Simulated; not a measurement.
## Bands by layer and vacuum level of the (001) face of TiS2 (9-atom slab)

How far below the vacuum do the levels of the (001) face of TiS2 (9-atom slab) lie, and where along the normal do they sit?

Calculated with an electronic-structure code; DFT, PBE, plane-wave PAW, default files, scalar-relativistic.

The database entry behind the starting cell is an old determination (1949), so it need not match the best structure at ambient conditions.

## Step 1: Set-up

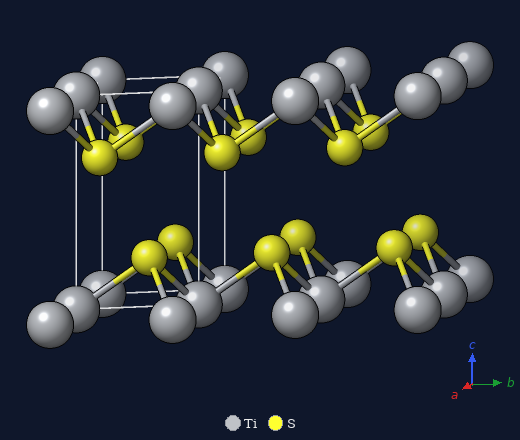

The cell as given, slightly off an axis (titanium light grey, sulfur yellow). 2×3×1 cells are drawn. Bonds to atoms that aren't drawn are left out. Some periodic images of atoms are drawn too.

## Step 2: The crystal that the slab is cut from

The crystal itself, as given and without relaxation, is the reference for what the surface changes.

Input file input.yaml:

```yaml
crystal:
  lattice:
    - [3.412, 0.0, 0.0]
    - [-1.706, 2.9548786777, 0.0]
    - [0.0, 0.0, 5.695]
  atoms:
    - { symbol: Ti, position: [0.0, 0.0, 0.0] }
    - { symbol: S, position: [0.6666666667, 0.3333333333, 0.75] }
    - { symbol: S, position: [0.3333333333, 0.6666666667, 0.25] }
kpoints:
  mp_grid: { grid: [12, 12, 6] }
scf:
  occupations: { method: fermi_dirac, width: 0.02 }
  n_extra_bands: 12
hamiltonian:
  xc: pbe
  pseudopotentials: { kind: paw }
output:
  forces: true
  stress: true
  efg: { contact_densities: true }
  dos:
    projected: true
    de: 0.05
    e_range: [-30, 12]
    nscf_kmesh: { grid: [12, 12, 8] }
```

Started as:

```sh
dft run input.yaml --threads 4 --pin off --max-ram 12288MiB --backend cpu --events-out ev --progress --plain --runs-dir out
```

Numbers of over 12 decimals in the logs are rounded to 6 here.

What it wrote:

```text
scf.n_extra_bands = 12 over 12 filled bands (N_el = 24.0): the run solves 24 bands
Engine: dft, aarch64-unknown-linux-gnu
Pseudopotentials: kind: paw
Pseudopotential: Ti, paw, valence charge 12, recommended cutoff 420 eV (normal), Ti.paw
Pseudopotential: S, paw, valence charge 6, recommended cutoff 420 eV (normal), S.paw
Functional definition: PBE
  parameter kappa = 0.804
  parameter beta = 0.066725
  exchange = pbe_x(kappa = kappa, mu = beta*pi^2/3)
  correlation = pbe_c(beta = beta)
Crystal: 3 atoms, lattice volume = 57.417 Å³
Basis set: ecut = 420 eV, 1123 PW (Γ), exchange–correlation on 48×48×80 points (8 copies of the dense FFT grid, shifted against one another)
Bands: 24, of which v1, the nominal top of the filled ones, is band 12 counted from 1 (11 counted from 0)
Symmetry: 12 space group operations
Space group: P-3m1 (ITA 164), of the structure as read, at distance tolerance 3.9e-5 Å
k-points: 100 of 864
Non-local potential: Ti, projectors of the file, l = 0: 3, l = 1: 2, l = 2: 3, l = 3: 1
Non-local potential: S, projectors of the file, l = 0: 2, l = 1: 2, l = 2: 2
PAW form: soft (Blöchl's): semilocal exchange-correlation on the pseudo side does not see the compensation charge
PAW one-centre angular grid: Ti, 590 points (default); XC on 64 Gauss nodes
PAW one-centre angular grid: S, 110 points (default); XC on 64 Gauss nodes
Initial density: superposition of atomic densities (neutral atoms: chi_scale 0, normalization atom), corrected by the library's trained network
Initial wavefunctions: pseudopotential atomic-orbital guess
Functional: x = pbe(κ = 0.804, μ = 0.219515), c = pbe(β = 0.066725)
SCF iter   1: F=—  HF=-4307.666952 eV  |F-HF|=—  |Δ(HF+E_count)|=         —  Δρ=3.91e-3  dr2=1.60e-2  ethr=1.77e-3  ⟨swp⟩=5.8  Hψ=11812  notcnv=0  defer=55
preconditioner: auto → Kerker (q_TF=auto, 2.359 Å⁻¹)  [metal: Δε(μ)=0.045 eV  Ē_g=11.736 eV  σ=0.020 eV  W_gap=0.44  n_scr=10 (ndim 8)  ℏωp=19.6 eV  f_vac=0.009  D(μ)=0.35/eV (n_scr^D=0)]
SCF iter   2: F=—  HF=-4307.665551 eV  |F-HF|=—  |Δ(HF+E_count)|=   1.40e-3  Δρ=2.15e-3  dr2=4.98e-3  ethr=6.66e-5  ⟨swp⟩=2.0  Hψ=3686  notcnv=0  defer=579
SCF iter   3: F=—  HF=-4307.665267 eV  |F-HF|=—  |Δ(HF+E_count)|=   2.84e-4  Δρ=2.44e-4  dr2=1.22e-4  ethr=2.07e-5  ⟨swp⟩=2.0  Hψ=2222  notcnv=0  defer=662
SCF iter   4: F=—  HF=-4307.665261 eV  |F-HF|=—  |Δ(HF+E_count)|=   6.25e-6  Δρ=6.86e-5  dr2=6.86e-6  ethr=5.07e-7  ⟨swp⟩=2.1  Hψ=2285  notcnv=0  defer=662
SCF iter   5: F=—  HF=-4307.665288 eV  |F-HF|=—  |Δ(HF+E_count)|=   2.71e-5  Δρ=2.47e-5  dr2=1.10e-6  ethr=2.86e-8  ⟨swp⟩=2.2  Hψ=2299  notcnv=0  defer=662
SCF iter   6: F=-4307.665288 eV  HF=-4307.665288 eV  |F-HF|=1.71e-8  |Δ(HF+E_count)|=   1.78e-7  Δρ=8.97e-6  dr2=6.79e-8  ethr=4.17e-10  ⟨swp⟩=7.7  Hψ=12199  notcnv=0
SCF 1 converged in 6 iterations: F = -4307.665288 eV  dr2 = 6.79e-8
  greatest PAW one-centre occupation: 0.999 electrons in one spin orbital (limit 2), on the Ti atom at site 0 (counted from 0), in its partial waves of l = 0
NSCF: frozen V_eff on 131 k-points
SCF converged after 6 iterations
Free energy (F): -4307.665288 eV
Harris-Foulkes:  -4307.665288 eV  (|F-HF|=1.71e-8)
Internal energy: -4307.664582 eV  (E = F + TS)
E sigma→0 (E₀):  -4307.664935 eV
Entropy (-TS):   -0.000707 eV (-0.236 meV/atom)
Fermi energy:    7.806338 eV
--- Per-component energies (eV) ---
  E_band       = -214.832153
  E_kinetic    = 485.016401
  E_local      = -1567.922527  (includes V_loc(G=0)·N_el)
  E_nonlocal   = 62.723518
  E_hartree    = 640.774120
  E_xc         = -292.385473
  E_vxc        = -297.727481  (∫ρ·V_xc dr)
  E_paw        = -2246.769288  (= ΣΔE_a)
  E_vpaw       = -178.472783  (= ΣTr[D̂ρ^β])
  E_aug_tail   = 0.000133  (compensation charges beyond the density's cutoff)
  E_ewald      = -1389.101467
  E_smearing   = -0.000707  (= −TS)
  E_closure    = 0.000000  (closes the sum)
  Σ components = -4307.665288   (vs F -4307.665288, Δ=0.00e0)
--- Forces (eV/Å), atoms counted from 1 ---
  atom   1  Ti    -0.00000000     0.00000000     0.00000000
  atom   2  S      0.00000000    -0.00000000     0.14305297
  atom   3  S      0.00000000     0.00000000    -0.14305297
  max |Σ_I F_I| component: 1.85e-17 eV/Å
--- Stress (GPa, compression-positive) ---
        0.091814       0.000000       0.000000
        0.000000       0.091814      -0.000000
        0.000000      -0.000000       1.051234
  P = ⅓ Tr σ = 0.4116 GPa (4.116 kbar)
--- PAW observables at the nuclei: V_zz in 10²¹ V/m², potentials from the cell's mean, atoms counted from 1 ---
  atom   1  Ti V_zz =    -2.010401   η = 0.0000   by run symmetry: allowed
            electrostatic potential = -2525.022431 V   contact ρ = 56786.328432 e/Å³
  atom   2  S  V_zz =    -1.150806   η = 0.0000   by run symmetry: allowed
            electrostatic potential = -1633.854894 V   contact ρ = 19769.891389 e/Å³
  atom   3  S  V_zz =    -1.150806   η = 0.0000   by run symmetry: allowed
            electrostatic potential = -1633.854894 V   contact ρ = 19769.891389 e/Å³
--- Band table (eV; the first three rows and the last of 100) ---
  k-point 0: bands = [... 8 lower, 5.0291, 7.7762, 7.8710, 7.8710, 8.2885, 8.2885, 8.7049, 11.2368, ... 8 higher]
  k-point 1: bands = [... 8 lower, 5.0400, 7.1483, 7.8251, 7.8251, 8.2846, 8.2846, 8.9852, 11.3110, ... 8 higher]
  k-point 2: bands = [... 8 lower, 5.0623, 6.0781, 7.7373, 7.7373, 8.2756, 8.2756, 9.2233, 11.4600, ... 8 higher]
  k-point 99: bands = [... 8 lower, 3.9832, 4.7794, 5.6044, 5.6044, 8.9680, 9.2620, 9.2620, 11.4266, ... 8 higher]
```

Wall time 3 s (4 threads of Arm Neoverse V2, shared host); peak memory 0.45 GiB.

The column dr2 measures how far the density is from self-consistency, as an energy; F and HF (Harris–Foulkes) agree once it is small.

Numbers from this step:

```
free energy                                    : -4307.6653 eV
energy at zero smearing                        : -4307.6649 eV
smearing term TS                               : 7.07e-4 eV
Fermi energy                                   : 7.806 eV
symmetry operations                            : 12
pressure                                       : 0.4116 GPa
zero of energy                                 : Fermi level
share of occupied states in no projected shell : 0.0092 of the occupied states in the window
DOS at the Fermi level                         : 0.143 states/eV/cell
```

The DOS has structure finer than the step of the table below, so its rows give means over 2 eV, whole bins alone (the curve runs from -15.2 to 10.9 eV). Peaks (eV: height): total -11.9: 7.86, -2.7: 10.1, 1.5: 7.68, 1.8: 7.09; S 3p -4.3: 3.44, -2.7: 6.23, -1.4: 2.49, 3.2: 1.64; Ti 3d -2.7: 3.64, 0.7: 3.56, 1.5: 6.43, 1.8: 5.86; S 3s -11.9: 7.03; Ti 4s -13.3: 0.245, 8.4: 0.436, 9.4: 0.243, 10.3: 0.190.

* holds the states left over by the projection beside any projected weight of its own. DOS against E, zero at the Fermi level; means over each step; values in states/eV/cell:

```tsv
E (eV)	total	S 3p	Ti 3d	S 3s	Ti 4s	Ti 4p*
-14	0.197	0.00374	5.6e-4	0.123	0.0694	6.2e-4
-12	1.80	0.0321	0.115	1.55	0.0952	0.0110
-10	0	0	0	0	0	0
-8	0	0	0	0	0	0
-6	0.136	0.0944	0.0236	0.00232	0.0148	0.00119
-4	2.30	1.69	0.419	0.0590	0.0923	0.0365
-2	3.24	2.37	0.739	0.0584	0.0194	0.0528
0	1.30	0.423	0.826	0.0138	0.00829	0.0250
2	2.33	0.442	1.82	0.0183	0.0188	0.0341
4	1.70	0.618	0.939	0.0601	0.00581	0.0724
6	0.391	0.0155	0.00596	0.00381	0.0334	0.332
8	2.26	0.111	0.0313	0.0620	0.299	1.76
```

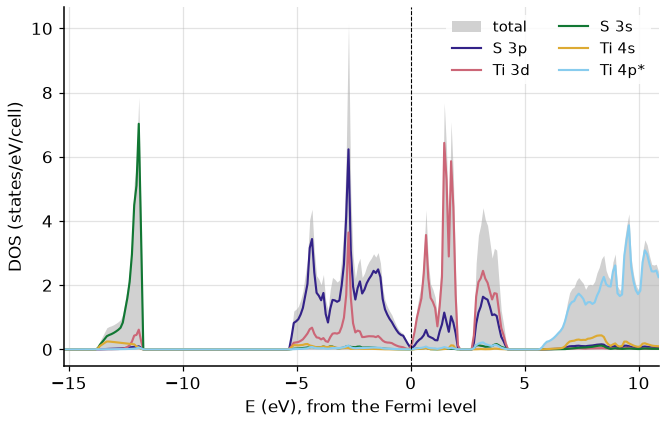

DOS against E.

This run's widths, added to any smearing of the DOS itself: Gaussian 0.2 eV, Lorentzian 0.05 eV. Table of intensity by binding energy, zero at the Fermi level; values in % of the maximum within 13 eV:

```tsv
binding energy (eV)	21.2 eV	40.8 eV	100 eV	1486.7 eV	5414.7 eV
-1	0.114	0.0919	0.111	0.0511	0.0211
0	1.29	0.967	1.24	0.562	0.197
1	15.9	11.8	15.2	6.99	2.51
2	29.0	22.1	28.1	13.2	5.17
3	45.9	42.4	45.4	16.5	6.08
4	25.2	19.3	24.5	11.9	5.04
5	14.2	11.5	13.9	6.57	2.98
6	0.222	0.187	0.224	0.111	0.0546
7	0.0918	0.0824	0.0987	0.0589	0.0357
8	0.0531	0.0540	0.0658	0.0526	0.0393
9	0.0351	0.0466	0.0587	0.0672	0.0586
10	0.0252	0.0590	0.0779	0.125	0.119
11	-	0.166	0.227	0.451	0.447
12	-	34.0	46.2	95.7	95.7
13	-	2.45	4.33	11.5	11.8
14	-	0.0818	0.126	0.291	0.295
15	-	0.0296	0.0416	0.0803	0.0791
```

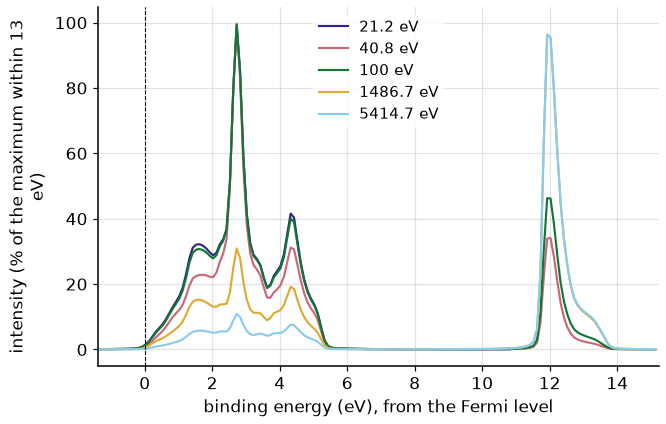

Intensity against binding energy.

The spectra weight each projected shell by its atomic cross section (Dirac–Hartree–Slater) and angular factor, for unpolarised light with the analyser at 45° from the beam. Broadening, on top of any smearing of the DOS itself: a Gaussian of 0.2 eV and a Lorentzian of 0.05 eV plus 0 times the binding energy (full widths), Fermi edge at 300 K. Curves are cut 10 eV under the photon energy, above any shell that the free atom's threshold puts out of reach, or at the lower edge of the window: 10.9 eV at 21.2 eV, 15.2 eV at 40.8 eV, 15.2 eV at 100 eV, 15.2 eV at 1486.7 eV and 15.2 eV at 5414.7 eV. Dipole terms alone, which is rough above 3 keV; no background, satellites or final-state effects.

Share of each shell in the spectrum's area (%), by photon energy:

```tsv
shell	21.2 eV	40.8 eV	100 eV	1486.7 eV	5414.7 eV
Ti 4s	0.1	0.4	0.4	2.0	3.6
Ti 3d	45.5	73.2	45.1	4.6	0.8
S 3s	0.0	8.4	13.7	53.6	76.3
S 3p	54.3	17.9	40.7	39.6	19.1
```

Cross sections used, in Mb an electron:

```tsv
shell	21.2 eV	40.8 eV	100 eV	1486.7 eV	5414.7 eV
Ti 4s	0.081	0.061	0.022	2.3e-4	1.3e-5
Ti 3d	2.5	2.0	0.44	9.2e-5	4.4e-7
S 3s	-	0.21	0.12	9.8e-4	4.3e-5
S 3p	1.1	0.14	0.13	2.5e-4	3.5e-6
```

The DOS rests on a finite mesh, so a small value at the Fermi level is uncertain. At the Fermi level the DOS is 0.14 states/eV a cell, a small value.

(Part 1 of 4 ends here.)

[Logs are printed without paths, hosts, clocks, repeated set-up lines and the standing remarks that a program may print on its own settings, such as how far it seeks lower states.]

[Hosts, paths, dates, database ids (printed as entryN), source tags and the programs' standing remarks are cut or masked in the printed files.]

[Maps of the electrostatic potential energy from the program leave out the sawtooth potential of an applied field or a dipole correction, so their vacuum need not be flat; work functions include it.]
